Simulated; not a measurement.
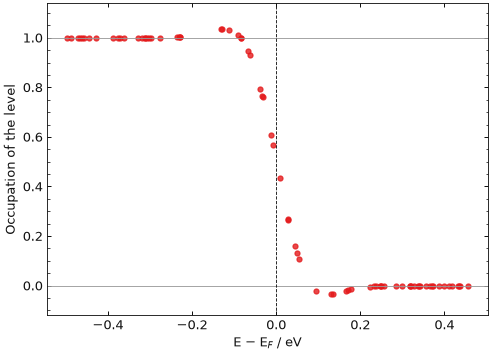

Occupations of the one-electron levels of the k mesh against their energy, from a run on Sn, space group I4/mmm (No. 139), 1 atom in the cell, with the program.

Which smearing scheme was used (Fermi-Dirac, Gaussian, Methfessel-Paxton or cold), and about what width?

Answer. Methfessel-Paxton smearing with a width of 0.1 eV. The occupations overshoot on both sides, up to 1.035 below the Fermi level and down to −0.034 above it; for the first-order scheme these extremes (±0.035) lie 1.22 widths, here 0.12 eV, from the Fermi level.

Cost: the run behind this took 6.3 min of wall time on one thread of Arm Neoverse N1. The host was shared with other jobs. The program was a development build.
